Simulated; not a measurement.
**AlH3OSiZn: inputs that go wrong**

Aim: try 4 inputs for AlH3OSiZn as typed, read how each ends, and find what has to change.

Program: an electronic-structure code, Gaussian basis. Level of theory: the settings change from run to run. These are calculated values, not measurements.

**1. The relaxed structure**

The structure was relaxed beforehand with PBE0-D4 in a triple-zeta def2 set.

7 atoms, charge 0, spin multiplicity 1.

Atoms are counted from 1 here; the program's logs count them from 0.

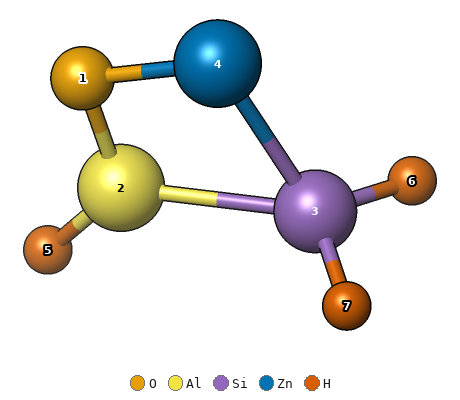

The geometry (oxygen amber, aluminium yellow, silicon purple, zinc blue, hydrogen orange); atoms are numbered from 1 in the order of the file.

**2. Attempt 1**

in.yaml

```yaml
crystal:
  periodic: [false, false, false]
  atoms:
    - {symbol: O, position_ang: [-1.914440, -0.572788, -0.704136]}
    - {symbol: Al, position_ang: [-0.452133, 0.078521, -1.268278]}
    - {symbol: Si, position_ang: [0.822096, 0.132024, 0.889587]}
    - {symbol: Zn, position_ang: [-1.386035, -0.725490, 1.092282]}
    - {symbol: H, position_ang: [-0.116125, 0.491760, -2.755791]}
    - {symbol: H, position_ang: [1.109682, 1.414404, 1.589825]}
    - {symbol: H, position_ang: [1.936955, -0.818431, 1.156522]}
basis:
  gaussian: {orbitals: aug-cc-pVTZ, fitting: {mean_field: cc-pVTZ-jkfit}}
hamiltonian: {xc: {name: wB97X}}
accuracy: high
scf: {lower_state_search: full}
output: {forces: true}
```

Launch:

```
dft run in.yaml --threads 2 --pin off --events-out ev --progress --plain --max-ram 4352MiB
```

The program printed:

```text
Functional definition: wB97X
  name "wB97X"
  cite "Chai & Head-Gordon, J. Chem. Phys. 128, 084106 (2008) doi:10.1063/1.2834918"
  cite "Becke, J. Chem. Phys. 107, 8554 (1997) doi:10.1063/1.475007"
  parameter omega = 0.3/bohr
  parameter cx = 0.157706
  parameter cx1 = 0.726479
  parameter cx2 = 1.04760
  parameter cx3 = -5.70635
  parameter cx4 = 13.2794
  parameter css1 = -4.33879
  parameter css2 = 18.2308
  parameter css3 = -31.7430
  parameter css4 = 17.2901
  parameter cos1 = 2.37031
  parameter cos2 = -11.3995
  parameter cos3 = 6.58405
  parameter cos4 = -3.78132
  # The coefficients of nought are those of the uniform gas.
  exchange = spin_sum(e_x_unif_sr(omega)*poly(b97_u_x, 1 - cx, cx1, cx2, cx3, cx4)) + cx*exact_x_sr(omega)
      + exact_x_lr(omega)
  correlation = spin_sum(e_c_pw_same_spin*poly(b97_u_same, 1, css1, css2, css3, css4))
      + integral(e_c_pw_opposite_spin*poly(b97_u_opposite, 1, cos1, cos2, cos3, cos4))
Error: <dir> the basis set cc-pVTZ-JKFIT has no functions for Zn
```

It took 0.15 s on 2 threads of Intel Xeon 6975P-C, shared host.

**Diagnosis.** Refused before any calculation. The fitting set named has no entry for an element of this molecule. Cure: leave the fitting key out, or name a set that covers all elements and suits the basis.

**3. Attempt 2**

in.yaml

```yaml
crystal:
  periodic: [false, false, false]
  atoms:
    - {symbol: O, position_ang: [-1.914440, -0.572788, -0.704136]}
    - {symbol: Al, position_ang: [-0.452133, 0.078521, -1.268278]}
    - {symbol: Si, position_ang: [0.822096, 0.132024, 0.889587]}
    - {symbol: Zn, position_ang: [-1.386035, -0.725490, 1.092282]}
    - {symbol: H, position_ang: [-0.116125, 0.491760, -2.755791]}
    - {symbol: H, position_ang: [1.109682, 1.414404, 1.589825]}
    - {symbol: H, position_ang: [1.936955, -0.818431, 1.156522]}
basis:
  gaussian: {orbitals: x2c-TZVPPall}
hamiltonian: {xc: {name: HF}}
correlation: {method: mp2, frozen_orbitals: {O: 0}}
accuracy: high
output: {forces: true}
```

Launched as before.

The program printed:

```text
Functional definition: HF
  name "HF"
  cite "Fock, Z. Phys. 61, 126 (1930) doi:10.1007/BF01340294"
  parent pbe
  exchange = exact_x
  correlation = 0
Error: "frozen_orbitals" has no count for Al
```

Run time: 0.05 s. Hardware: 2 threads of Intel Xeon 6975P-C, shared host.

**Diagnosis.** The program refused the input. Frozen orbitals are typed for one element alone, and the program wants a count for each. To mend it, leave frozen_orbitals out, or give every element a count that its core really has.

**4. Attempt 3**

in.yaml

```yaml
crystal:
  periodic: [false, false, false]
  atoms:
    - {symbol: O, position_ang: [-1.914440, -0.572788, -0.704136]}
    - {symbol: Al, position_ang: [-0.452133, 0.078521, -1.268278]}
    - {symbol: Si, position_ang: [0.822096, 0.132024, 0.889587]}
    - {symbol: Zn, position_ang: [-1.386035, -0.725490, 1.092282]}
    - {symbol: H, position_ang: [-0.116125, 0.491760, -2.755791]}
    - {symbol: H, position_ang: [1.109682, 1.414404, 1.589825]}
    - {symbol: H, position_ang: [1.936955, -0.818431, 1.156522]}
basis:
  gaussian: {orbitals: pcseg-2}
hamiltonian: {xc: {name: HF}}
correlation: {method: mp2, frozen_orbitals: {O: 9}}
accuracy: high
```

Same command.

The program printed:

```text
Functional definition: HF
  name "HF"
  cite "Fock, Z. Phys. 61, 126 (1930) doi:10.1007/BF01340294"
  parent pbe
  exchange = exact_x
  correlation = 0
Error: "frozen_orbitals" has no count for Al
```

Wall time 0.05 s (2 threads of Intel Xeon 6975P-C, shared host).

**Diagnosis.** Refused before any calculation. Frozen orbitals are typed for one element alone, and the program wants a count for each. To mend it, leave frozen_orbitals out, or give every element a count that its core really has.

**5. Attempt 4**

in.yaml

```yaml
crystal:
  periodic: [false, false, false]
  atoms:
    - {symbol: O, position_ang: [-1.914440, -0.572788, -0.704136]}
    - {symbol: Al, position_ang: [-0.452133, 0.078521, -1.268278]}
    - {symbol: Si, position_ang: [0.822096, 0.132024, 0.889587]}
    - {symbol: Zn, position_ang: [-1.386035, -0.725490, 1.092282]}
    - {symbol: H, position_ang: [-0.116125, 0.491760, -2.755791]}
    - {symbol: H, position_ang: [1.109682, 1.414404, 1.589825]}
    - {symbol: H, position_ang: [1.936955, -0.818431, 1.156522]}
basis:
  gaussian: {orbitals: "6-31G*"}
total_charge: 1
magnetization: {spin_polarized: true, initial_magnetization: 1}
hamiltonian: {xc: {name: wPBEh}}
accuracy: high
scf: {max_iter: 3}
```

The command is unchanged.

The program printed:

```text
Error: invalid value for `basis.gaussian`: such a run doesn't read scf.max_iter; remove what it names
```

It took 0.05 s on 2 threads of Intel Xeon 6975P-C, shared host.

Diagnosis: Refused before any calculation. The input holds a key that doesn't belong there. It also asks for charge 1 and multiplicity 2, another species or state than the molecule above. Cure: remove the key, or spell it as the input reference has it, and set charge and spin to those of the species named.

**6. Summary**

| attempt | level | ended | cause | time |
| --- | --- | --- | --- | --- |
| 1 | wB97X/aug-cc-pVTZ | refused | the fitting set named has no entry for an element of this molecule | 0.15 s |
| 2 | MP2/x2c-TZVPPall | refused | frozen orbitals are typed for one element alone, and the program wants a count for each | 0.05 s |
| 3 | MP2/pcseg-2 | refused | frozen orbitals are typed for one element alone, and the program wants a count for each | 0.05 s |
| 4 | wPBEh/6-31G* | refused | the input holds a key that doesn't belong there | 0.05 s |

4 refused. A refusal costs next to no computing time.
